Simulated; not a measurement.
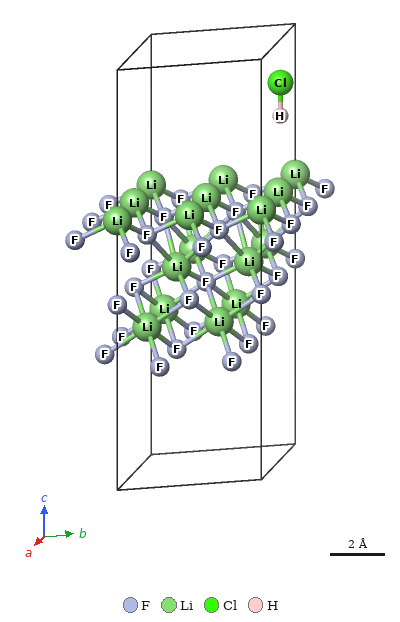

Fig. 1: The structure as given in the input (ball-and-stick view of the cell of the calculation, with the vacuum cut short, seen slightly off an axis; bonded neighbours outside the cell are drawn too). An atom can appear more than once, as a periodic image.

**Li$_{12}$HClF$_{12}$: geometry relaxation (part 1 of 3)**

- system: Li$_{12}$HClF$_{12}$ (slab, 26 atoms in the cell)
- method: DFT PBE+D3(BJ), scalar-relativistic, plane waves, PAW, no spin polarisation

The structure derives from an entry of the Crystallography Open Database. The input holds or restrains some coordinates. Forces given for the steps count only the free coordinates. It belongs to a series of runs on one base structure; here: 1 HCl a cell, inverted, over a bridge F-F site.

The input:
```yaml
crystal:
  lattice:
    - [5.6574267962, 0.0, 0.0]
    - [-2.8287133981, 4.8994753256, 0.0]
    - [0.0, 0.0, 25.056887045]
  atoms:
    - { symbol: F, position: [0.1666666667, 0.3333333333, 0.319273499] }
    - { symbol: F, position: [0.1666666667, 0.8333333333, 0.319273499] }
    - { symbol: F, position: [0.6666666667, 0.3333333333, 0.319273499] }
    - { symbol: F, position: [0.6666666667, 0.8333333333, 0.319273499] }
    - { symbol: Li, position: [0.3333333333, 0.1666666667, 0.3653613233] }
    - { symbol: Li, position: [0.3333333333, 0.6666666667, 0.3653613233] }
    - { symbol: Li, position: [0.8333333333, 0.1666666667, 0.3653613233] }
    - { symbol: Li, position: [0.8333333333, 0.6666666667, 0.3653613233] }
    - { symbol: F, position: [0.5, 0.5, 0.4114491477] }
    - { symbol: F, position: [0.5, 0.0, 0.4114491477] }
    - { symbol: F, position: [0.0, 0.5, 0.4114491477] }
    - { symbol: F, position: [0.0, 0.0, 0.4114491477] }
    - { symbol: Li, position: [0.6666666667, 0.3333333333, 0.4464070149] }
    - { symbol: Li, position: [0.6666666667, 0.8333333333, 0.4464070149] }
    - { symbol: Li, position: [0.1666666667, 0.3333333333, 0.4464070149] }
    - { symbol: Li, position: [0.1666666667, 0.8333333333, 0.4464070149] }
    - { symbol: F, position: [0.8333333333, 0.6666666667, 0.5077393122] }
    - { symbol: F, position: [0.8333333333, 0.1666666667, 0.5077393122] }
    - { symbol: F, position: [0.3333333333, 0.6666666667, 0.5077393122] }
    - { symbol: F, position: [0.3333333333, 0.1666666667, 0.5077393122] }
    - { symbol: Li, position: [0.0, 0.5, 0.541693971] }
    - { symbol: Li, position: [0.0, 0.0, 0.541693971] }
    - { symbol: Li, position: [0.5, 0.5, 0.541693971] }
    - { symbol: Li, position: [0.5, 0.0, 0.541693971] }
    - { symbol: Cl, position: [0.0833333333, 0.9166666667, 0.68946971] }
    - { symbol: H, position: [0.0833333333, 0.9166666667, 0.6382742044] }
basis:
  ecutwfc: 420
kpoints:
  mp_grid: { grid: [3, 3, 1] }
hamiltonian:
  xc: pbe
  dispersion: d3bj
scf:
  occupations: { method: gaussian, width: 0.05 }
output:
  forces: true
  eigenvalues: true
  write_density: true
  write_potential: true
  elf: true
  volumetric_format: npy
relax:
  adjacent_minimum: "off"
  f_tol: 0.04
  max_steps: 100
  constraints: [{ sites: [0, 1, 2, 3, 4, 5, 6, 7, 8, 9, 10, 11] }]
efield:
  axis: 3
  dipole_correction: true
  ramp_width: 0.04
```

Run on 2 threads of Arm Neoverse V1, 24 GiB of memory available, shared host.

Run as:
```bash
dft run input.yaml --threads 2 --pin off --max-ram 5120MiB --backend cpu --events-out ev --progress --plain --runs-dir out
```

The program's output:
```
Engine: dft, aarch64-unknown-linux-gnu
Pseudopotentials: kind: paw
Pseudopotential: F, paw, valence charge 7, recommended cutoff 420 eV (normal), F.paw
Pseudopotential: Li, paw, valence charge 3, recommended cutoff 420 eV (normal), Li.paw
Pseudopotential: Cl, paw, valence charge 7, recommended cutoff 420 eV (normal), Cl.paw
Pseudopotential: H, paw, valence charge 1, recommended cutoff 420 eV (normal), H.paw
Functional definition: PBE
  parameter kappa = 0.804
  parameter beta = 0.06672455060314922
  exchange = pbe_x(kappa = kappa, mu = beta*pi^2/3)
  correlation = pbe_c(beta = beta)
Crystal: 26 atoms, lattice volume = 694.537 Å³
Basis set: ecut = 420 eV, 13583 PW (Γ), exchange–correlation on 80×80×360 points (8 copies of the dense FFT grid, shifted against one another)
Bands: 90, of which v1, the nominal top of the filled ones, is band 64 counted from 1 (63 counted from 0)
Symmetry: 2 space group operations
Space group: Cm (ITA 8), of the structure as read, at distance tolerance 8.9e-5 Å
k-points: 4 of 9 (time reversal used)
Non-local potential: F, projectors of the file, l = 0: 2, l = 1: 2, l = 2: 1
Non-local potential: Li, projectors of the file, l = 0: 3, l = 1: 2, l = 2: 1
Non-local potential: Cl, projectors of the file, l = 0: 2, l = 1: 2, l = 2: 2
Non-local potential: H, projectors of the file, l = 0: 2, l = 1: 1
PAW form: soft (Blöchl's): semilocal exchange-correlation on the pseudo side does not see the compensation charge
PAW one-centre angular grid: F, 110 points (default); XC on 64 Gauss nodes
PAW one-centre angular grid: Li, 110 points (default); XC on 64 Gauss nodes
PAW one-centre angular grid: Cl, 110 points (default); XC on 64 Gauss nodes
PAW one-centre angular grid: H, 110 points (default); XC on 64 Gauss nodes
Initial density: superposition of atomic densities (neutral atoms: chi_scale 0, normalization atom), corrected by the library's trained network
Initial wavefunctions: pseudopotential atomic-orbital guess
Functional: x = pbe(κ = 0.804, μ = 0.2195149727645171), c = pbe(β = 0.06672455060314922)
SCF iter   1: F=—  HF=-13280.748678 eV  |F-HF|=—  |Δ(HF+E_count)|=         —  Δρ=2.63e-2  dr2=3.80e1  ethr=1.77e-3  p=1.337 e·Å  D=3.48e-1 V/Å  ΔV_dip=-8.73 eV  dr2_dipole=1.65e1  V_vac-E_F(+/−)=3.42/12.15 eV  ⟨swp⟩=10.5  Hψ=2213  notcnv=0  defer=48
efield: sawtooth ramp at fractional position 0.9844 (placed from the atoms, in the widest stretch of the axis that holds none; the zero of the levels goes with the place), width 0.0400; the density the first Hamiltonian is built on has a dipole p = 1.337 e·Å; the dipole correction subtracts the counter field D = 3.48e-1 V/Å, which shifts the + side's vacuum level by -8.73 eV against the − side's; the planar-averaged density in the ramp window peaks in size at 1.5e-5 e/Å³
preconditioner: auto → LDOS  [metal: Δε(μ)=0.047 eV  Ē_g=12.191 eV  σ=0.050 eV  W_gap=0.48  n_scr=94 (ndim 8)  ℏωp=13.2 eV  f_vac=0.593  D(μ)=25.56/eV (n_scr^D=206)  β→1.0]
SCF iter   2: F=—  HF=-13279.824160 eV  |F-HF|=—  |Δ(HF+E_count)|=   9.25e-1  Δρ=8.01e-3  dr2=2.02e0  ethr=1.77e-3  p=1.088 e·Å  D=2.84e-1 V/Å  ΔV_dip=-7.10 eV  dr2_dipole=7.76e-1  V_vac-E_F(+/−)=4.07/11.17 eV  ⟨swp⟩=2.0  Hψ=463  notcnv=0  defer=80
SCF iter   3: F=—  HF=-13280.820864 eV  |F-HF|=—  |Δ(HF+E_count)|=   9.97e-1  Δρ=2.14e-2  dr2=2.43e1  ethr=1.58e-3  p=0.748 e·Å  D=1.95e-1 V/Å  ΔV_dip=-4.88 eV  dr2_dipole=1.00e1  V_vac-E_F(+/−)=5.91/10.79 eV  ⟨swp⟩=2.0  Hψ=480  notcnv=0  defer=80  recentre
SCF iter   4: F=—  HF=-13279.855833 eV  |F-HF|=—  |Δ(HF+E_count)|=   9.65e-1  Δρ=5.65e-3  dr2=1.51e0  ethr=1.58e-3  p=0.987 e·Å  D=2.57e-1 V/Å  ΔV_dip=-6.44 eV  dr2_dipole=6.20e-1  V_vac-E_F(+/−)=4.70/11.14 eV  ⟨swp⟩=1.5  Hψ=423  notcnv=0  defer=82
SCF iter   5: F=—  HF=-13279.966209 eV  |F-HF|=—  |Δ(HF+E_count)|=   1.10e-1  Δρ=1.63e-2  dr2=1.41e1  ethr=1.18e-3  p=0.895 e·Å  D=2.33e-1 V/Å  ΔV_dip=-5.84 eV  dr2_dipole=5.78e0  V_vac-E_F(+/−)=5.08/10.92 eV  ⟨swp⟩=2.0  Hψ=437  notcnv=0  defer=80  recentre
SCF iter   6: F=—  HF=-13279.895444 eV  |F-HF|=—  |Δ(HF+E_count)|=   7.08e-2  Δρ=5.36e-3  dr2=1.45e0  ethr=1.18e-3  p=0.967 e·Å  D=2.52e-1 V/Å  ΔV_dip=-6.31 eV  dr2_dipole=6.00e-1  V_vac-E_F(+/−)=4.80/11.11 eV  ⟨swp⟩=1.8  Hψ=286  notcnv=0  defer=80
SCF iter   7: F=—  HF=-13279.858992 eV  |F-HF|=—  |Δ(HF+E_count)|=   3.65e-2  Δρ=4.52e-3  dr2=1.02e0  ethr=1.13e-3  p=0.940 e·Å  D=2.45e-1 V/Å  ΔV_dip=-6.13 eV  dr2_dipole=4.12e-1  V_vac-E_F(+/−)=4.93/11.07 eV  ⟨swp⟩=1.0  Hψ=416  notcnv=0  defer=80
SCF iter   8: F=—  HF=-13279.851561 eV  |F-HF|=—  |Δ(HF+E_count)|=   7.43e-3  Δρ=1.81e-3  dr2=1.83e-1  ethr=7.93e-4  p=0.928 e·Å  D=2.42e-1 V/Å  ΔV_dip=-6.05 eV  dr2_dipole=7.57e-2  V_vac-E_F(+/−)=4.98/11.04 eV  ⟨swp⟩=1.0  Hψ=280  notcnv=0  defer=80
SCF iter   9: F=—  HF=-13279.852096 eV  |F-HF|=—  |Δ(HF+E_count)|=   5.35e-4  Δρ=2.02e-3  dr2=2.01e-1  ethr=1.43e-4  p=0.934 e·Å  D=2.43e-1 V/Å  ΔV_dip=-6.10 eV  dr2_dipole=8.16e-2  V_vac-E_F(+/−)=4.95/11.05 eV  ⟨swp⟩=1.2  Hψ=284  notcnv=0  defer=80
SCF iter  10: F=—  HF=-13279.851449 eV  |F-HF|=—  |Δ(HF+E_count)|=   6.47e-4  Δρ=1.41e-3  dr2=9.80e-2  ethr=1.43e-4  p=0.933 e·Å  D=2.43e-1 V/Å  ΔV_dip=-6.09 eV  dr2_dipole=3.99e-2  V_vac-E_F(+/−)=4.96/11.05 eV  ⟨swp⟩=1.0  Hψ=280  notcnv=0  defer=80
SCF iter  11: F=—  HF=-13279.850906 eV  |F-HF|=—  |Δ(HF+E_count)|=   5.43e-4  Δρ=1.27e-4  dr2=5.68e-4  ethr=7.65e-5  p=0.931 e·Å  D=2.43e-1 V/Å  ΔV_dip=-6.08 eV  dr2_dipole=2.19e-4  V_vac-E_F(+/−)=4.97/11.05 eV  ⟨swp⟩=1.0  Hψ=280  notcnv=0  defer=80
SCF iter  12: F=—  HF=-13279.851170 eV  |F-HF|=—  |Δ(HF+E_count)|=   2.64e-4  Δρ=7.64e-5  dr2=2.57e-4  ethr=4.44e-7  p=0.931 e·Å  D=2.43e-1 V/Å  ΔV_dip=-6.08 eV  dr2_dipole=1.04e-4  V_vac-E_F(+/−)=4.97/11.05 eV  ⟨swp⟩=2.0  Hψ=450  notcnv=0  defer=80
SCF iter  13: F=—  HF=-13279.851175 eV  |F-HF|=—  |Δ(HF+E_count)|=   5.05e-6  Δρ=9.19e-5  dr2=4.18e-4  ethr=2.01e-7  p=0.931 e·Å  D=2.43e-1 V/Å  ΔV_dip=-6.08 eV  dr2_dipole=1.71e-4  V_vac-E_F(+/−)=4.97/11.05 eV  ⟨swp⟩=1.0  Hψ=280  notcnv=0  defer=80
SCF iter  14: F=-13279.851130 eV  HF=-13279.851174 eV  |F-HF|=4.38e-5  |Δ(HF+E_count)|=   1.39e-6  Δρ=2.34e-5  dr2=3.21e-5  ethr=3.12e-8  p=0.931 e·Å  D=2.43e-1 V/Å  ΔV_dip=-6.08 eV  dr2_dipole=1.32e-5  V_vac-E_F(+/−)=4.97/11.05 eV  ⟨swp⟩=30.8  Hψ=4107  notcnv=0
SCF 1 converged in 14 iterations: F = -13279.851130 eV  dr2 = 3.21e-5
  greatest PAW one-centre occupation: 1.000 electrons in one spin orbital (limit 2), on the Li atom at site 22 (counted from 0), in its partial waves of l = 0
relax step   1: F+E_penalty+E_count = -13279.85112973 eV  Δ(F+E_penalty+E_count) = +0.000e0 eV  max|allowed force component| = 9.035e-1 eV/Å  Δτ_max = 0.0000 Å  (14 SCF iters, dr2 threshold 4.00e-5 eV, accepted)
Initial density: handed on by an earlier stage of this run
Initial wavefunctions: those handed on with the density
iter 1 solved again at ethr=1.66e-4 eV; its pass at ethr=3.10e-3 eV (dr2=2.12e-1 eV) is discarded
SCF iter   1: F=—  HF=-13279.903700 eV  |F-HF|=—  |Δ(HF+E_count)|=         —  Δρ=6.46e-3  dr2=2.13e-1  ethr=1.66e-4  p=0.931 e·Å  D=2.43e-1 V/Å  ΔV_dip=-6.08 eV  dr2_dipole=7.38e-3  V_vac-E_F(+/−)=4.96/11.04 eV  ⟨swp⟩=1.5  Hψ=1334  notcnv=0  defer=83
efield: sawtooth ramp at fractional position 0.9844 (handed on by an earlier solve), width 0.0400; the density the first Hamiltonian is built on has a dipole p = 0.931 e·Å; the dipole correction subtracts the counter field D = 2.43e-1 V/Å, which shifts the + side's vacuum level by -6.08 eV against the − side's; the planar-averaged density in the ramp window peaks in size at 3.9e-6 e/Å³
preconditioner: auto → LDOS  [metal: Δε(μ)=0.026 eV  Ē_g=12.942 eV  σ=0.050 eV  W_gap=0.28  n_scr=94 (ndim 8)  ℏωp=13.2 eV  f_vac=0.591  D(μ)=27.45/eV (n_scr^D=242)  β→1.0]
SCF iter   2: F=—  HF=-13279.875785 eV  |F-HF|=—  |Δ(HF+E_count)|=   2.79e-2  Δρ=3.66e-3  dr2=3.92e-1  ethr=1.66e-4  p=0.920 e·Å  D=2.40e-1 V/Å  ΔV_dip=-6.00 eV  dr2_dipole=1.34e-1  V_vac-E_F(+/−)=5.05/11.06 eV  ⟨swp⟩=3.0  Hψ=533  notcnv=0  defer=83  recentre
SCF iter   3: F=—  HF=-13279.875268 eV  |F-HF|=—  |Δ(HF+E_count)|=   5.17e-4  Δρ=1.40e-3  dr2=6.10e-2  ethr=1.66e-4  p=0.923 e·Å  D=2.40e-1 V/Å  ΔV_dip=-6.02 eV  dr2_dipole=3.04e-2  V_vac-E_F(+/−)=5.03/11.05 eV  ⟨swp⟩=2.0  Hψ=458  notcnv=0  defer=83
SCF iter   4: F=—  HF=-13279.876116 eV  |F-HF|=—  |Δ(HF+E_count)|=   8.48e-4  Δρ=1.08e-3  dr2=1.93e-2  ethr=4.77e-5  p=0.914 e·Å  D=2.38e-1 V/Å  ΔV_dip=-5.97 eV  dr2_dipole=5.52e-3  V_vac-E_F(+/−)=5.08/11.05 eV  ⟨swp⟩=2.0  Hψ=438  notcnv=0  defer=83
SCF iter   5: F=—  HF=-13279.876796 eV  |F-HF|=—  |Δ(HF+E_count)|=   6.79e-4  Δρ=4.47e-4  dr2=8.07e-3  ethr=1.50e-5  p=0.912 e·Å  D=2.38e-1 V/Å  ΔV_dip=-5.95 eV  dr2_dipole=1.61e-3  V_vac-E_F(+/−)=5.09/11.05 eV  ⟨swp⟩=2.0  Hψ=597  notcnv=0  defer=83
SCF iter   6: F=—  HF=-13279.877073 eV  |F-HF|=—  |Δ(HF+E_count)|=   2.77e-4  Δρ=2.34e-4  dr2=1.35e-3  ethr=6.30e-6  p=0.911 e·Å  D=2.37e-1 V/Å  ΔV_dip=-5.95 eV  dr2_dipole=1.69e-7  V_vac-E_F(+/−)=5.10/11.05 eV  ⟨swp⟩=1.0  Hψ=277  notcnv=0  defer=83
SCF iter   7: F=—  HF=-13279.876938 eV  |F-HF|=—  |Δ(HF+E_count)|=   1.35e-4  Δρ=2.41e-4  dr2=1.23e-3  ethr=1.05e-6  p=0.906 e·Å  D=2.36e-1 V/Å  ΔV_dip=-5.92 eV  dr2_dipole=6.26e-4  V_vac-E_F(+/−)=5.13/11.05 eV  ⟨swp⟩=2.8  Hψ=471  notcnv=0  defer=83
SCF iter   8: F=—  HF=-13279.877013 eV  |F-HF|=—  |Δ(HF+E_count)|=   7.51e-5  Δρ=7.11e-5  dr2=1.17e-4  ethr=9.63e-7  p=0.904 e·Å  D=2.36e-1 V/Å  ΔV_dip=-5.90 eV  dr2_dipole=4.55e-5  V_vac-E_F(+/−)=5.14/11.05 eV  ⟨swp⟩=2.0  Hψ=408  notcnv=0  defer=83
SCF iter   9: F=—  HF=-13279.877070 eV  |F-HF|=—  |Δ(HF+E_count)|=   5.69e-5  Δρ=5.91e-5  dr2=8.65e-5  ethr=9.15e-8  p=0.903 e·Å  D=2.35e-1 V/Å  ΔV_dip=-5.89 eV  dr2_dipole=2.83e-6  V_vac-E_F(+/−)=5.15/11.05 eV  ⟨swp⟩=2.0  Hψ=415  notcnv=0  defer=83
SCF iter  10: F=—  HF=-13279.877085 eV  |F-HF|=—  |Δ(HF+E_count)|=   1.53e-5  Δρ=5.04e-5  dr2=7.58e-5  ethr=6.76e-8  p=0.902 e·Å  D=2.35e-1 V/Å  ΔV_dip=-5.89 eV  dr2_dipole=3.45e-5  V_vac-E_F(+/−)=5.16/11.05 eV  ⟨swp⟩=2.0  Hψ=375  notcnv=0  defer=83
SCF iter  11: F=—  HF=-13279.877090 eV  |F-HF|=—  |Δ(HF+E_count)|=   4.37e-6  Δρ=4.97e-5  dr2=7.31e-5  ethr=5.92e-8  p=0.902 e·Å  D=2.35e-1 V/Å  ΔV_dip=-5.89 eV  dr2_dipole=3.29e-5  V_vac-E_F(+/−)=5.16/11.05 eV  ⟨swp⟩=2.0  Hψ=453  notcnv=0  defer=83
SCF iter  12: F=-13279.877088 eV  HF=-13279.877104 eV  |F-HF|=1.62e-5  |Δ(HF+E_count)|=   1.42e-5  Δρ=2.19e-5  dr2=1.77e-5  ethr=3.99e-8  p=0.901 e·Å  D=2.35e-1 V/Å  ΔV_dip=-5.88 eV  dr2_dipole=7.66e-6  V_vac-E_F(+/−)=5.16/11.05 eV  ⟨swp⟩=26.5  Hψ=3919  notcnv=0
SCF 2 converged in 12 iterations: F = -13279.877088 eV  dr2 = 1.77e-5
[... from here on the iterations of each SCF are left out, up to the last one ...]
relax step   2: F+E_penalty+E_count = -13279.87708781 eV  Δ(F+E_penalty+E_count) = -2.596e-2 eV  max|allowed force component| = 1.761e-1 eV/Å  Δτ_max = 0.1959 Å  (12 SCF iters, dr2 threshold 5.10e-5 eV, accepted)
[... from here on the SCF iterations and repeated set-up lines of each step are left out, up to the last step ...]
SCF 3 converged in 11 iterations: F = -13279.872279 eV  dr2 = 1.63e-6
relax step   3: F+E_penalty+E_count = -13279.87227939 eV  Δ(F+E_penalty+E_count) = +4.808e-3 eV  max|allowed force component| = 7.952e-1 eV/Å  Δτ_max = 0.1967 Å  (11 SCF iters, dr2 threshold 1.94e-6 eV, rejected (line search))
SCF 4 converged in 16 iterations: F = -13279.882244 eV  dr2 = 2.01e-8
relax step   4: F+E_penalty+E_count = -13279.88224397 eV  Δ(F+E_penalty+E_count) = -5.156e-3 eV  max|allowed force component| = 1.059e-1 eV/Å  Δτ_max = 0.0983 Å  (16 SCF iters, accepted)
SCF 5 converged in 15 iterations: F = -13279.884007 eV  dr2 = 1.60e-8
relax step   5: F+E_penalty+E_count = -13279.88400721 eV  Δ(F+E_penalty+E_count) = -1.763e-3 eV  max|allowed force component| = 4.746e-1 eV/Å  Δτ_max = 0.0978 Å  (15 SCF iters, accepted)
SCF 6 converged in 8 iterations: F = -13279.901113 eV  dr2 = 4.55e-5
relax step   6: F+E_penalty+E_count = -13279.90111323 eV  Δ(F+E_penalty+E_count) = -1.711e-2 eV  max|allowed force component| = 2.166e-1 eV/Å  Δτ_max = 0.1500 Å  (8 SCF iters, dr2 threshold 8.15e-5 eV, accepted)
SCF 7 converged in 11 iterations: F = -13279.905914 eV  dr2 = 5.49e-7
relax step   7: F+E_penalty+E_count = -13279.90591442 eV  Δ(F+E_penalty+E_count) = -4.801e-3 eV  max|allowed force component| = 1.595e-1 eV/Å  Δτ_max = 0.0514 Å  (11 SCF iters, dr2 threshold 9.78e-6 eV, accepted)
SCF 8 converged in 12 iterations: F = -13279.916616 eV  dr2 = 2.94e-6
relax step   8: F+E_penalty+E_count = -13279.91661574 eV  Δ(F+E_penalty+E_count) = -1.070e-2 eV  max|allowed force component| = 5.737e-1 eV/Å  Δτ_max = 0.1912 Å  (12 SCF iters, dr2 threshold 5.30e-6 eV, accepted)
SCF 9 converged in 8 iterations: F = -13279.945873 eV  dr2 = 8.92e-5
relax step   9: F+E_penalty+E_count = -13279.94587346 eV  Δ(F+E_penalty+E_count) = -2.926e-2 eV  max|allowed force component| = 3.449e-1 eV/Å  Δτ_max = 0.1961 Å  (8 SCF iters, dr2 threshold 1.00e-4 eV, accepted)
SCF 10 converged in 10 iterations: F = -13279.977588 eV  dr2 = 3.48e-5
relax step  10: F+E_penalty+E_count = -13279.97758807 eV  Δ(F+E_penalty+E_count) = -3.171e-2 eV  max|allowed force component| = 2.441e-1 eV/Å  Δτ_max = 0.1949 Å  (10 SCF iters, dr2 threshold 4.30e-5 eV, accepted)
SCF 11 converged in 11 iterations: F = -13280.020307 eV  dr2 = 1.12e-5
relax step  11: F+E_penalty+E_count = -13280.02030721 eV  Δ(F+E_penalty+E_count) = -4.272e-2 eV  max|allowed force component| = 2.399e-1 eV/Å  Δτ_max = 0.1949 Å  (11 SCF iters, dr2 threshold 2.15e-5 eV, accepted)
SCF 12 converged in 11 iterations: F = -13280.081794 eV  dr2 = 1.32e-5
relax step  12: F+E_penalty+E_count = -13280.08179436 eV  Δ(F+E_penalty+E_count) = -6.149e-2 eV  max|allowed force component| = 2.462e-1 eV/Å  Δτ_max = 0.1948 Å  (11 SCF iters, dr2 threshold 2.88e-5 eV, accepted)
SCF 13 converged in 9 iterations: F = -13280.164413 eV  dr2 = 2.36e-5
relax step  13: F+E_penalty+E_count = -13280.16441272 eV  Δ(F+E_penalty+E_count) = -8.262e-2 eV  max|allowed force component| = 4.853e-1 eV/Å  Δτ_max = 0.1947 Å  (9 SCF iters, dr2 threshold 5.85e-5 eV, accepted)
SCF 14 converged in 9 iterations: F = -13280.264496 eV  dr2 = 2.58e-6
relax step  14: F+E_penalty+E_count = -13280.26449582 eV  Δ(F+E_penalty+E_count) = -1.001e-1 eV  max|allowed force component| = 7.134e-1 eV/Å  Δτ_max = 0.1928 Å  (9 SCF iters, dr2 threshold 1.00e-4 eV, accepted)
SCF 15 converged in 13 iterations: F = -13280.372590 eV  dr2 = 2.65e-5
relax step  15: F+E_penalty+E_count = -13280.37259011 eV  Δ(F+E_penalty+E_count) = -1.081e-1 eV  max|allowed force component| = 8.642e-1 eV/Å  Δτ_max = 0.1922 Å  (13 SCF iters, dr2 threshold 1.00e-4 eV, accepted)
SCF 16 converged in 11 iterations: F = -13280.486378 eV  dr2 = 1.61e-5
```

The PBE+D3(BJ) relaxation behind this (26 atoms in its input) took 14 min on 2 threads of Arm Neoverse V1. The machine was shared, so the time is rough. The program was a development build.
